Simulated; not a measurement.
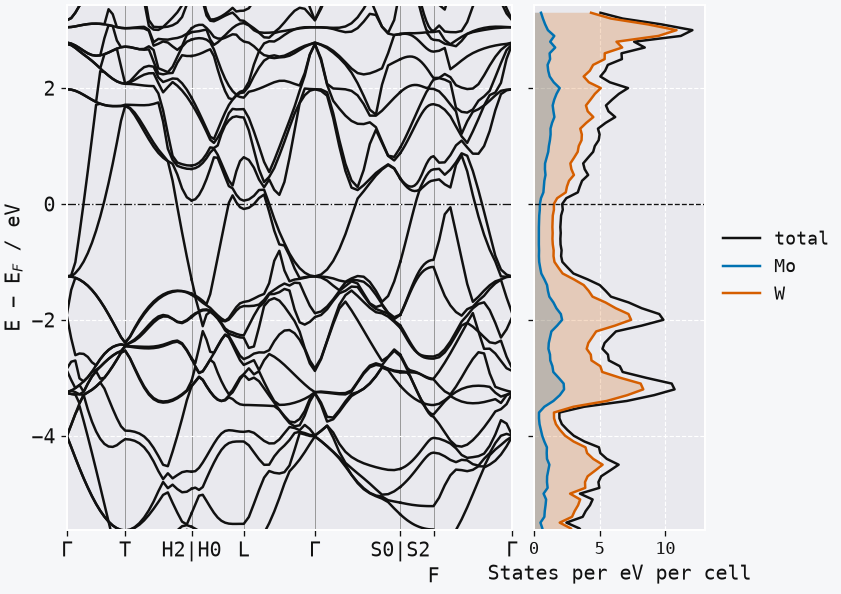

Band structure and density of states. Energies are counted from the Fermi level. The partial curves are projected on Löwdin-orthogonalised atomic shells.

**What lattice type does the k path imply?**

A rhombohedral lattice: the path Γ–T–H2|H0–L–Γ–S0|S2–F–Γ runs through the special points of its Brillouin zone.

System: MoW4, space group R-3m, 5 atoms in the cell.

Level of theory: DFT PBE, scalar-relativistic, plane waves, PAW, no spin polarisation, 12×12×12 k mesh, 420 eV cutoff.

**Metal, semiconductor or insulator?**

A metal: 2 bands cross the Fermi level along this path.

**On which lines of the path do bands cross the Fermi level?**

Bands cross the Fermi level on every line of the path.

The structure is an invented one, so it need not be a known or stable phase. Spin-orbit coupling is left out, which matters for W.

The PBE single point behind this (5 atoms in its input) needed 2.9 min on one thread of AMD EPYC 7R43 (Zen 3), with a peak memory of 1.1 GiB. The host was shared, so the time is rough. The program was a development build.
